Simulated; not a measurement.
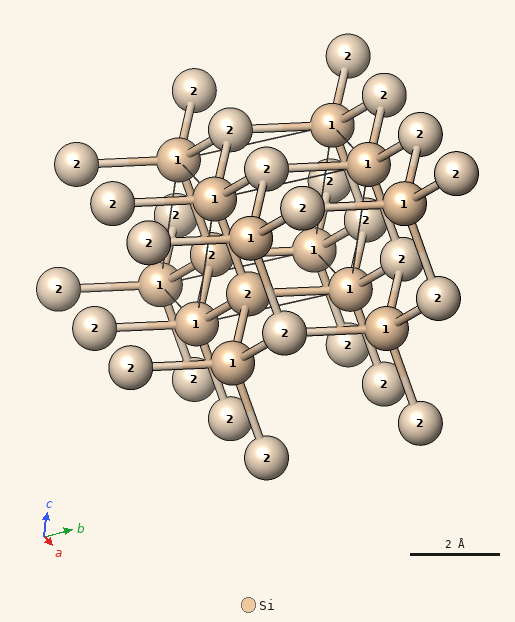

The structure as given in the input (ball-and-stick view of the reduced cell, repeated 2 × 1 × 1, seen slightly off an axis; neighbours outside the cell are drawn fainter; atoms are numbered from 1 in the order of the input). An atom can appear more than once, as a periodic image.

# Geometry relaxation of Si

Si (R-3m, 2 atoms in the cell), computed with DFT PBE, scalar-relativistic, plane waves, PAW, no spin polarisation.

The structure derives from an entry of the Crystallography Open Database. It belongs to a series of runs on one base structure; here: film's bulk on the substrate's plane, third vector and atoms relaxed. Figures and captions count atoms from 1; the log counts them from 0 in places.

What the program printed
```
Warning: crystal.symmetry: narrowed to the stabiliser of the k-point mesh — unitary ops 12 → 4; excluded 8 operations that carry a point of the 9×9×8 mesh (shift [0, 0, 0]) off the mesh (the run samples exactly the mesh kpoints.mp_grid names, as under crystal.symmetry.detect: false, and its converged state has the mesh's symmetry, not the crystal's; ε∞, the Born charges and the force constants of a linear response (`dielectric:` by the response, `phonons.method: dfpt`) are averaged over those of the crystal's operations that the state keeps within a tolerance, where `mesh_tensors`, `unaveraged_element` or `gamma_mean_max_change_ev_ang2` stands beside them; a row that `dielectric.field_direction` solves alone is averaged likewise, with nothing beside; a Γ-centred mesh of equal divisions is mapped onto itself by every operation and keeps the whole group, as does a half-shifted one under kpoints.further_shifts: images)
Engine: dft, x86_64-unknown-linux-gnu
Pseudopotentials: kind: paw
Pseudopotential: Si, paw, valence charge 4, recommended cutoff 420 eV (normal), Si.paw
Functional definition: PBE
  parameter kappa = 0.804
  parameter beta = 0.06672455060314922
  exchange = pbe_x(kappa = kappa, mu = beta*pi^2/3)
  correlation = pbe_c(beta = beta)
Crystal: 2 atoms, lattice volume = 40.752 Å³
Basis set: ecut = 420 eV, 809 PW (Γ), exchange–correlation on 54×54×54 points (8 copies of the dense FFT grid, shifted against one another)
Bands: 8, of which v1, the nominal top of the filled ones, is band 4 counted from 1 (3 counted from 0)
Symmetry: 4 space group operations
k-points: 185 of 648
Non-local potential: Si, projectors of the file, l = 0: 2, l = 1: 2, l = 2: 2
PAW form: soft (Blöchl's): semilocal exchange-correlation on the pseudo side does not see the compensation charge
PAW one-centre angular grid: Si, 110 points (default); XC on 64 Gauss nodes
Initial density: superposition of atomic densities (neutral atoms: chi_scale 0, normalization atom), corrected by the library's trained network
Initial wavefunctions: pseudopotential atomic-orbital guess
Functional: x = pbe(κ = 0.804, μ = 0.2195149727645171), c = pbe(β = 0.06672455060314922)
SCF iter   1: F=—  HF=-1271.616255 eV  |F-HF|=—  |Δ(HF+E_count)|=         —  Δρ=1.26e-3  dr2=4.05e-4  ethr=1.77e-3  ⟨swp⟩=6.3  Hψ=13556  notcnv=0
preconditioner: auto → none  [insulator: Δε(μ)=0.602 eV  Ē_g=9.392 eV  σ=0.020 eV  W_gap=1.00  n_scr=8 (ndim 8)  ℏωp=16.5 eV  f_vac=0.000  D(μ)=0.00/eV (n_scr^D=0)  ε∞_Penn≈4.1]
SCF iter   2: F=—  HF=-1271.616623 eV  |F-HF|=—  |Δ(HF+E_count)|=   3.68e-4  Δρ=5.15e-4  dr2=6.05e-5  ethr=5.06e-6  ⟨swp⟩=2.2  Hψ=3801  notcnv=0
SCF iter   3: F=—  HF=-1271.616674 eV  |F-HF|=—  |Δ(HF+E_count)|=   5.11e-5  Δρ=9.81e-5  dr2=2.44e-6  ethr=7.56e-7  ⟨swp⟩=2.0  Hψ=2220  notcnv=0
iter 4 did not close the SCF: its close was put off for the readings that it lacked (scf_convergence_deferred on its scf_iter line)
SCF iter   4: F=-1271.616676 eV  HF=-1271.616676 eV  |F-HF|=1.97e-8  |Δ(HF+E_count)|=   1.74e-6  Δρ=1.27e-5  dr2=4.31e-8  ethr=3.05e-8  ⟨swp⟩=2.0  Hψ=2220  notcnv=0
iter 5 did not close the SCF: its close was put off for the readings that it lacked (scf_convergence_deferred on its scf_iter line)
SCF iter   5: F=-1271.616676 eV  HF=-1271.616676 eV  |F-HF|=5.08e-10  |Δ(HF+E_count)|=   2.53e-8  Δρ=1.48e-6  dr2=3.61e-10  ethr=5.39e-10  ⟨swp⟩=2.7  Hψ=2288  notcnv=0
SCF iter   6: F=-1271.616676 eV  HF=-1271.616676 eV  |F-HF|=7.50e-12  |Δ(HF+E_count)|=  5.17e-10  Δρ=1.29e-7  dr2=1.14e-11  ethr=4.51e-12  ⟨swp⟩=1.0  Hψ=4432  notcnv=0
SCF 1 converged in 6 iterations: F = -1271.616676 eV  dr2 = 1.14e-11
  greatest PAW one-centre occupation: 0.633 electrons in one spin orbital (limit 2), on the Si atom at site 1 (counted from 0), in its partial waves of l = 0
relax step   1: F+E_penalty+E_count = -1271.61667599 eV  Δ(F+E_penalty+E_count) = +0.000e0 eV  max|allowed force component| = 1.095e-1 eV/Å  Δτ_max = 0.0000 Å  P = +0.385 GPa  Ω = 40.752 Å³  fix = [a, b, gamma]  reactions: a +1.087, b +1.087 GPa; gamma -0.630 GPa/rad  (6 SCF iters, dr2 threshold 1.00e-7 eV, accepted)
Crystal: 2 atoms, lattice volume = 40.643 Å³
Basis set: ecut = 420 eV, 795 PW (Γ), exchange–correlation on 54×54×54 points (8 copies of the dense FFT grid, shifted against one another)
Initial density: handed on by an earlier stage of this run
Initial wavefunctions: those handed on with the density
iter 1 solved again at ethr=5.14e-7 eV; its pass at ethr=3.10e-3 eV (dr2=4.11e-5 eV) is discarded
SCF iter   1: F=—  HF=-1271.617430 eV  |F-HF|=—  |Δ(HF+E_count)|=         —  Δρ=3.44e-4  dr2=5.52e-5  ethr=5.14e-7  ⟨swp⟩=2.3  Hψ=14000  notcnv=0
preconditioner: auto → none  [insulator: Δε(μ)=0.586 eV  Ē_g=9.406 eV  σ=0.020 eV  W_gap=1.00  n_scr=8 (ndim 8)  ℏωp=16.5 eV  f_vac=0.000  D(μ)=0.00/eV (n_scr^D=0)  ε∞_Penn≈4.1]
SCF iter   2: F=—  HF=-1271.617415 eV  |F-HF|=—  |Δ(HF+E_count)|=   1.48e-5  Δρ=1.25e-4  dr2=5.43e-6  ethr=5.14e-7  ⟨swp⟩=2.5  Hψ=2162  notcnv=0
SCF iter   3: F=-1271.617414 eV  HF=-1271.617414 eV  |F-HF|=4.14e-8  |Δ(HF+E_count)|=   8.90e-7  Δρ=2.31e-5  dr2=1.45e-7  ethr=2.50e-9  ⟨swp⟩=3.8  Hψ=7486  notcnv=0
SCF 2 converged in 3 iterations: F = -1271.617414 eV  dr2 = 1.45e-7
relax step   2: F+E_penalty+E_count = -1271.61741398 eV  Δ(F+E_penalty+E_count) = -7.380e-4 eV  max|allowed force component| = 3.516e-2 eV/Å  Δτ_max = 0.0019 Å  P = +0.618 GPa  Ω = 40.643 Å³  energy of the carried Pulay correction = +1.492e-5 eV  fix = [a, b, gamma]  reactions: a +1.073, b +1.073 GPa; gamma -0.627 GPa/rad  (3 SCF iters, dr2 threshold 2.00e-7 eV, accepted)
Crystal: 2 atoms, lattice volume = 40.605 Å³
Basis set: ecut = 420 eV, 791 PW (Γ), exchange–correlation on 54×54×54 points (8 copies of the dense FFT grid, shifted against one another)
iter 1 solved again at ethr=8.20e-8 eV; its pass at ethr=3.10e-3 eV (dr2=6.56e-6 eV) is discarded
SCF iter   1: F=—  HF=-1271.617488 eV  |F-HF|=—  |Δ(HF+E_count)|=         —  Δρ=1.46e-4  dr2=8.50e-6  ethr=8.20e-8  ⟨swp⟩=2.3  Hψ=13654  notcnv=0
preconditioner: auto → none  [insulator: Δε(μ)=0.582 eV  Ē_g=9.410 eV  σ=0.020 eV  W_gap=1.00  n_scr=8 (ndim 8)  ℏωp=16.5 eV  f_vac=0.000  D(μ)=0.00/eV (n_scr^D=0)  ε∞_Penn≈4.1]
SCF iter   2: F=—  HF=-1271.617489 eV  |F-HF|=—  |Δ(HF+E_count)|=   7.96e-7  Δρ=5.85e-5  dr2=1.05e-6  ethr=8.20e-8  ⟨swp⟩=2.1  Hψ=2071  notcnv=0
SCF iter   3: F=-1271.617489 eV  HF=-1271.617489 eV  |F-HF|=1.07e-8  |Δ(HF+E_count)|=   5.60e-8  Δρ=1.00e-5  dr2=2.62e-8  ethr=2.50e-9  ⟨swp⟩=5.2  Hψ=7865  notcnv=0
SCF 3 converged in 3 iterations: F = -1271.617489 eV  dr2 = 2.62e-8
relax step   3: F+E_penalty+E_count = -1271.61748864 eV  Δ(F+E_penalty+E_count) = -7.465e-5 eV  max|allowed force component| = 3.871e-3 eV/Å  Δτ_max = 0.0008 Å  P = +0.700 GPa  Ω = 40.605 Å³  energy of the carried Pulay correction = +2.005e-5 eV  fix = [a, b, gamma]  reactions: a +1.060, b +1.060 GPa; gamma -0.620 GPa/rad  (3 SCF iters, dr2 threshold 2.00e-7 eV, accepted)
Initial wavefunctions: pseudopotential atomic-orbital guess (no wavefunctions were taken with the density)
iter 1 solved again at ethr=8.76e-8 eV; its pass at ethr=3.10e-3 eV (dr2=7.01e-6 eV) is discarded
SCF iter   1: F=—  HF=-1271.617464 eV  |F-HF|=—  |Δ(HF+E_count)|=         —  Δρ=1.06e-5  dr2=2.62e-8  ethr=8.76e-8  ⟨swp⟩=3.0  Hψ=18114  notcnv=0
SCF iter   2: F=—  HF=-1271.617468 eV  |F-HF|=—  |Δ(HF+E_count)|=   3.22e-6  Δρ=5.43e-6  dr2=7.14e-9  ethr=3.28e-10  ⟨swp⟩=2.6  Hψ=2231  notcnv=0
SCF iter   3: F=-1271.617468 eV  HF=-1271.617468 eV  |F-HF|=5.68e-12  |Δ(HF+E_count)|=   5.93e-9  Δρ=5.47e-7  dr2=7.96e-11  ethr=1.00e-12  ⟨swp⟩=3.5  Hψ=6590  notcnv=0
SCF 4 converged in 3 iterations: F = -1271.617468 eV  dr2 = 7.96e-11
relax step   4: F+E_penalty+E_count = -1271.61746767 eV  Δ(F+E_penalty+E_count) = +2.097e-5 eV  max|allowed force component| = 3.862e-3 eV/Å  Δτ_max = 0.0000 Å  P = +0.699 GPa  Ω = 40.605 Å³  fix = [a, b, gamma]  reactions: a +1.060, b +1.060 GPa; gamma -0.620 GPa/rad  stress off target by 2.26e-2 GPa on what of the cell is left free  SCF on the basis re-selected at this cell (its energy is not comparable with the rows above)  (3 SCF iters)
```

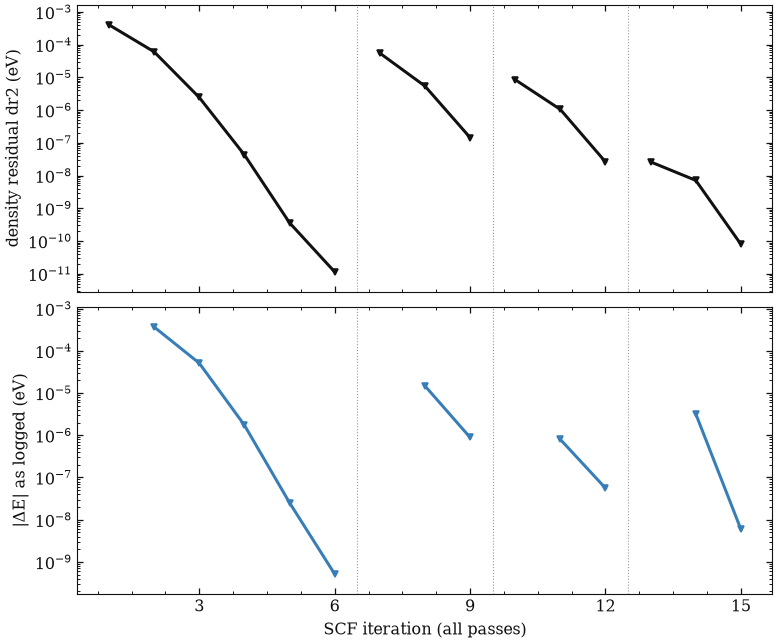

Convergence of the self-consistent field: density residual dr2 and size of the energy change against the SCF iteration. The dotted lines part the SCF passes of the relaxation: geometry steps, rejected trials and re-solves on a re-selected basis. The passes take 6, 3, 3 and 3 iterations.

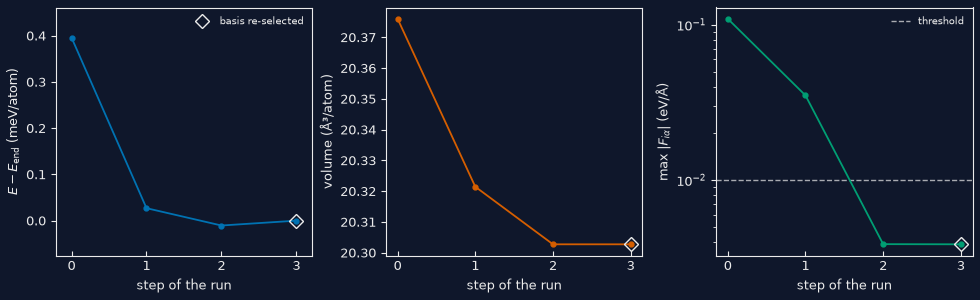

Progress of the relaxation, step by step (the first geometry is step 0 here and step 1 in the log). The energy falls by 0.4 meV per atom in 2 geometry steps. The largest force component goes from 0.11 to 0.0039 eV/Å. The pressure goes from 0.38 to 0.70 GPa. No atom moves by more than 0.005 Å relative to the cell. The volume changes by −0.4 %, with a = b stay at 3.849 Å, c 3.877 → 3.868 Å (−0.2 %). Among the contacts that change: Si1–Si2 2.382 → 2.368 Å. The space group stays R-3m (No. 166). A last SCF at the same geometry on a re-selected plane-wave basis shifts the energy by +0.0 meV per atom. (Atoms are counted from 1 in the order of the input.)

```
basis re-selected at this cell: Δ(F+E_penalty+E_count) = +2.097e-5 eV, ΔP = -0.001 GPa vs the last step (what re-selecting the basis moved, of the pressure what is left beyond the Pulay correction that the steps carried, after the strain that the cell walked since its last selection, with what the two solves' SCF thresholds leave and, on support functions, any second-order correction that the steps lacked; it is no measure of the basis error at this ecutwfc). This SCF's stress stands 2.26e-2 GPa from its target on what of the cell is left free (relax.cell.stress_tol is 1.00e-1 GPa) and its largest allowed force component is 3.86e-3 eV/Å (relax.f_tol is 1.00e-2 eV/Å): within both
SCF converged after 3 iterations
Free energy (F): -1271.617468 eV
Harris-Foulkes:  -1271.617468 eV  (|F-HF|=5.68e-12)
Internal energy: -1271.617468 eV  (E = F + TS)
E sigma→0 (E₀):  -1271.617468 eV
Fermi energy:    6.395683 eV
--- Per-component energies (eV) ---
  E_band       = 8.483749
  E_kinetic    = 80.393721
  E_local      = -55.679833  (includes V_loc(G=0)·N_el)
  E_nonlocal   = 51.843646
  E_hartree    = 15.086672
  E_xc         = -110.232968
  E_vxc        = -93.298906  (∫ρ·V_xc dr)
  E_paw        = -1025.560179  (= ΣΔE_a)
  E_vpaw       = -4.948278  (= ΣTr[D̂ρ^β])
  E_aug_tail   = 0.000012  (compensation charges beyond the density's cutoff)
  E_ewald      = -227.468539
  E_smearing   = -0.000000  (= −TS)
  E_closure    = 0.000000  (closes the sum)
  Σ components = -1271.617468   (vs F -1271.617468, Δ=0.00e0)
--- Forces (eV/Å), atoms counted from 1 ---
  atom   1  Si     0.00079925    -0.00046145     0.00386203
  atom   2  Si    -0.00079925     0.00046145    -0.00386203
  max |Σ_I F_I| component: 0.00e0 eV/Å
--- Stress (GPa, compression-positive) ---
        1.056644       0.005822      -0.001207
        0.005822       1.063367       0.000697
       -0.001207       0.000697      -0.022444
  P = ⅓ Tr σ = 0.6992 GPa (6.992 kbar)
--- Band table (eV; the first three rows and the last of 185) ---
  k-point 0: bands = ["-5.7821", "6.0427", "6.1040", "6.1047", "8.5753", "8.6643", "8.6675", "9.2973"]
  k-point 1: bands = ["-5.5827", "4.4357", "5.8254", "5.8256", "8.5848", "9.0747", "9.0776", "10.6158"]
  k-point 2: bands = ["-5.0017", "2.1381", "5.3667", "5.3674", "8.1248", "9.5906", "9.5914", "12.8584"]
  k-point 184: bands = ["-1.8007", "-1.5002", "2.5865", "3.4066", "6.9778", "7.8972", "15.0051", "15.3305"]
--- Relaxed structure (3 steps of the walk, 3 accepted, 1 SCFs on fresh bases) ---
  F+E_penalty+E_count = -1271.61746767 eV   max|allowed force component| = 3.862e-3 eV/Å   (the final SCF, on the basis selected at the relaxed cell)
  cell:  # Å, volume = 40.6055 Å³
    - [3.8488726120989134, 5.027463759428531e-8, 0.000818722210466666]
    - [-1.9244362625103395, 3.3332214831451537, -0.0008187221929778892]
    - [1.9251119930891882, -1.1114639274468292, 3.1656434068098744]
  atoms:
    - { symbol: Si, position: [-0.00030324162427890005, 0.00030324162427890005, 0.0008571955295794759] }
    - { symbol: Si, position: [0.750303241624279, 0.24969675837572108, 0.7491428044704205] }
```

Trajectory as extended XYZ (Å, eV, eV/Å), 4 frames, from step=1 to step=4
```
2
Lattice="3.8489 0.0000 0.0000 -1.9244 3.3332 0.0000 1.9244 -1.1111 3.1765" Properties=species:S:1:pos:R:3:forces:R:3 step=1 energy=-1271.61668 pressure_GPa=0.38
Si    0.0000    0.0000    0.0000    0.0005  -0.0003   0.1095
Si    3.8489    0.0000    2.3824   -0.0005   0.0003  -0.1095
2
Lattice="3.8489 0.0000 0.0009 -1.9244 3.3332 -0.0009 1.9252 -1.1115 3.1686" Properties=species:S:1:pos:R:3:forces:R:3 step=2 energy=-1271.61741 pressure_GPa=0.62
Si   -0.0001    0.0001    0.0019    0.0013  -0.0008   0.0352
Si    3.8496   -0.0004    2.3750   -0.0013   0.0008  -0.0352
2
Lattice="3.8489 0.0000 0.0008 -1.9244 3.3332 -0.0008 1.9251 -1.1115 3.1656" Properties=species:S:1:pos:R:3:forces:R:3 step=3 energy=-1271.61749 pressure_GPa=0.70
Si   -0.0001    0.0001    0.0027    0.0008  -0.0005   0.0039
Si    3.8495   -0.0004    2.3719   -0.0008   0.0005  -0.0039
2
Lattice="3.8489 0.0000 0.0008 -1.9244 3.3332 -0.0008 1.9251 -1.1115 3.1656" Properties=species:S:1:pos:R:3:forces:R:3 step=4 energy=-1271.61747 pressure_GPa=0.70
Si   -0.0001    0.0001    0.0027    0.0008  -0.0005   0.0039
Si    3.8495   -0.0004    2.3719   -0.0008   0.0005  -0.0039
```

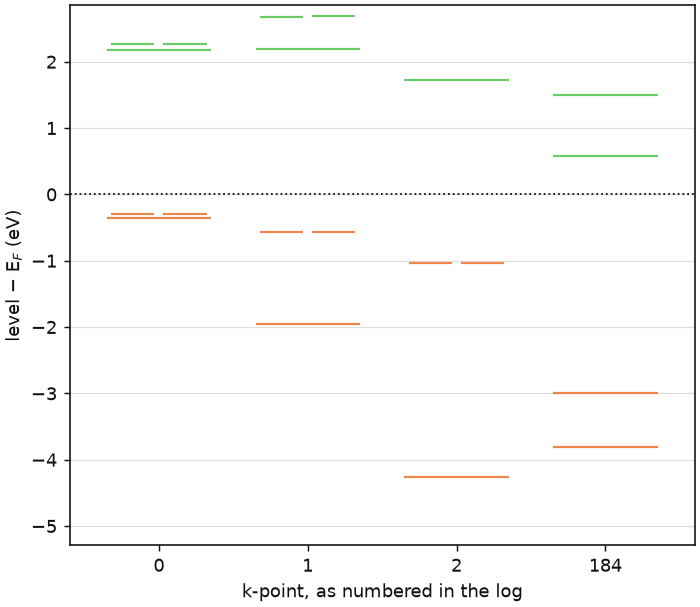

Kohn–Sham levels near the Fermi level (dotted) at the few k-points that the log prints; levels within 0.02 eV of each other stand side by side. Among these points the highest filled and lowest empty levels are 0.87 eV apart; the gap on the full mesh, 0.58 eV, has an edge at a point that isn't printed.

This output came from the following input.

Input
```yaml
crystal:
  lattice:
    - [3.8488726992, 0.0, 0.0]
    - [-1.9244363496, 3.3332215334, 0.0]
    - [1.9244363496, -1.1110738445, 3.1765221781]
  atoms:
    - { symbol: Si, position: [0.0, 0.0, 0.0] }
    - { symbol: Si, position: [0.75, 0.25, 0.75] }
basis:
  ecutwfc: 420
kpoints:
  mp_grid: { grid: [9, 9, 8] }
hamiltonian:
  xc: pbe
scf:
  occupations: { method: gaussian, width: 0.02 }
output:
  forces: true
  stress: true
  eigenvalues: true
relax:
  adjacent_minimum: "off"
  f_tol: 0.01
  max_steps: 50
  cell: { fix: [a, b, gamma], stress_tol: 0.1 }
```

Run as:
```bash
dft run input.yaml --threads 1 --pin off --max-ram 2560MiB --backend cpu --events-out ev --progress --plain --runs-dir out
```

Key numbers

| quantity | value |
| --- | --- |
| outcome | converged |
| space group (tolerance 0.01 Å) | R-3m (166) |
| electrons treated | 8 |
| free energy | −1271.6175 eV |
| Fermi energy | 6.396 eV |
| gap on the k-point mesh | 0.58 eV |
| pressure | 0.70 GPa |
| final volume | 40.61 Å³ |
| largest force (length of the vector) at the end | 0.004 eV/Å |
| final cell | a = 3.849 Å, b = 3.849 Å, c = 3.868 Å, α = 119.86°, β = 60.14°, γ = 120.00° |
| hardware | 1 thread of Intel Xeon @ 2.50GHz (Skylake/Cascade Lake), 192 GiB of memory available, shared host |
| wall time | 29 s |
| peak memory | 0.43 GiB |

Notes

The program warns: the k-point mesh lowers the symmetry that the run can use.
